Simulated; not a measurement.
# Magnetic order in a calculation of MnN

MnN in the hexagonal space group P6₃mc. Collinear spins, PBEsol+U. Red arrows stand for moments up, blue ones for moments down; the arrows' direction in space is only a way to draw them. Other atoms are drawn small. Thin lines mark a cell that repeats in the calculation.

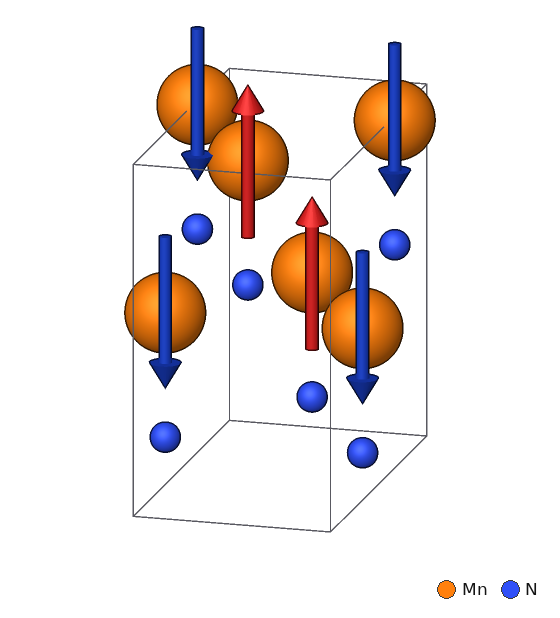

The Mn atoms carry 2.87 μB each, as the program attributes them to the atoms. Counted once each, as many moments point up as down, so the order is antiferromagnetic; the picture shows some atoms more than once. Seen from any one Mn atom, of the 6 Mn at 2.95 Å, 2 are parallel and 4 antiparallel; of the 6 Mn at 3.14 Å, 2 are parallel and 4 antiparallel; all six Mn at 4.31 Å are parallel. One run doesn't tell whether another order has a lower energy.

The run (SCF, PBEsol+U, spin-polarised, MnN, 8 atoms, k-mesh 10×5×6, cutoff 420 eV) took 13 s on 4 threads of Arm Neoverse V2, shared host.
